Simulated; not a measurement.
The system is Ga2FeSe4, space group P-42m.

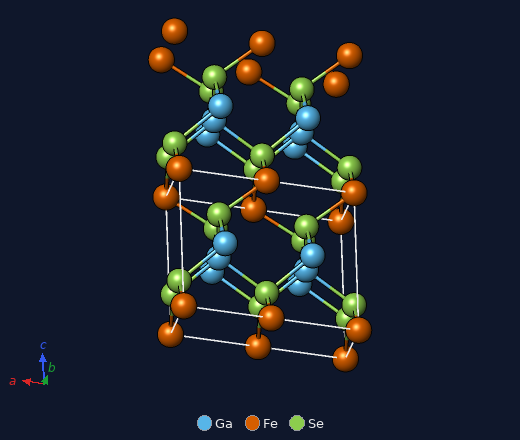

The structure (gallium blue, iron orange, selenium green). Bonds to atoms that aren't drawn are left out. 1×1×2 cells are drawn. Some periodic images of atoms are drawn too.

Symmetry: P-42m, No. 111, tetragonal system. The conventional cell has a = 5.517 Å, b = 5.517 Å, c = 5.745 Å, α = 90.00°, β = 90.00°, γ = 90.00°. Nearest to Ga lie 4 Se at 2.47 Å. Nearest to Fe lie 4 Se at 2.44 Å. Nearest to Se lie 1 Fe at 2.44 Å and 2 Ga at 2.47 Å. Farther neighbours and most contacts between anions are not listed.

```yaml
crystal:
  lattice:
    - [11.03306, 0.00000, 0.00000]
    - [5.51653, 5.51653, 0.00000]
    - [0.00000, 0.00000, 5.74487]
  atoms:
    - { symbol: Ga, position: [0.75000, 0.50000, 0.50000] }
    - { symbol: Ga, position: [0.25000, 0.50000, 0.50000] }
    - { symbol: Ga, position: [0.25000, 0.00000, 0.50000] }
    - { symbol: Ga, position: [0.75000, 0.00000, 0.50000] }
    - { symbol: Fe, position: [0.00000, 0.00000, 0.00000] }
    - { symbol: Fe, position: [0.50000, 0.00000, 0.00000] }
    - { symbol: Se, position: [0.00000, 0.74121, 0.23743] }
    - { symbol: Se, position: [0.50000, 0.74121, 0.23743] }
    - { symbol: Se, position: [0.00000, 0.25878, 0.23743] }
    - { symbol: Se, position: [0.50000, 0.25878, 0.23743] }
    - { symbol: Se, position: [0.75879, 0.74121, 0.76257] }
    - { symbol: Se, position: [0.25878, 0.74121, 0.76257] }
    - { symbol: Se, position: [0.24122, 0.25878, 0.76257] }
    - { symbol: Se, position: [0.74121, 0.25878, 0.76257] }
```

Computed with an electronic-structure code: PBEsol with U = 3.6 eV on Fe d; plane-wave spin-polarised DFT, collinear, default PAW files, self-consistent single point. Settings: cutoff 420 eV, 3×6×6 k-mesh, Fermi-Dirac occupations, smearing width 0.02 eV, search for lower states off, initial order antiferro q=(1/2,1/2,0) +-, supercell matrix ([2, 0, 0], [1, 1, 0], [0, 0, 1]), start orbitals matrices of the lowest run, PAW set soft 2, starting moments on Fe, summing to 0 μB. Functional: PBEsol with U = 3.6 eV on Fe d. The cell is a computed entry of a database, at its computed volume; whether it is the phase that this substance takes at low temperature was not checked, so the results belong to this structure alone. The program's own search for lower states was off in the run that this rests on.

**Question.** What does the calculation give for the site moment?

Opposed moments of equal size cancel, so the cell has no net moment. Symmetry leaves 3 kinds of site among the 14 atoms, and equivalent atoms carry values of equal size. Of the site moment by atom, the largest in size is 3.35 μB, on Fe5.

Site moment by atom:

| atom | site moment (μB) |
| --- | --- |
| Ga1 | 0.00 |
| Ga2 | 0.00 |
| Ga3 | 0.00 |
| Ga4 | 0.00 |
| Fe5 | 3.35 |
| Fe6 | -3.35 |
| Se7 | 0.02 |
| Se8 | -0.02 |
| Se9 | 0.02 |
| Se10 | -0.02 |
| Se11 | -0.02 |
| Se12 | 0.02 |
| Se13 | -0.02 |
| Se14 | 0.02 |

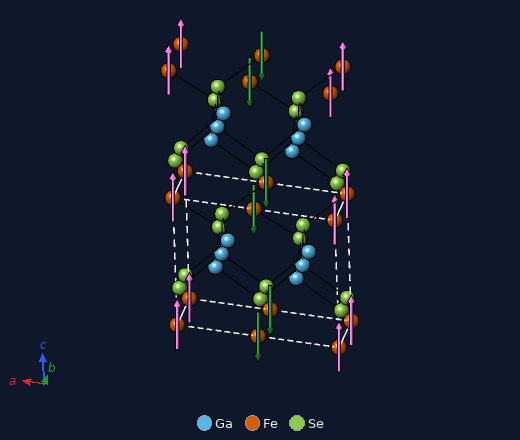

Site moment as arrows, the longest 3.35 μB. Up and down stand for the sign. Arrows give size and sign along the axis of quantisation, drawn up and down the page. The two directions have two colours.

Run time: 2.9 min on 4 threads of Arm Neoverse V1, shared host (SCF, PBEsol+U, spin-polarised, Ga2FeSe4, 14 atoms, k-mesh 3×6×6, cutoff 420 eV).

[Logs and program files are shortened in this print: banners, set-up blocks, solver, clock and traceback lines can be left out without a mark of their own.]

[Logs are printed without paths, hosts, clocks, repeated set-up lines and the standing remarks that a program may print on its own settings, such as how far it seeks lower states.]

[Hosts, paths, dates, database ids (printed as entryN), source tags and the programs' standing remarks are cut or masked in the printed files.]

[Where a cell is said to come from a database of computed structures, the database is the Materials Project.]
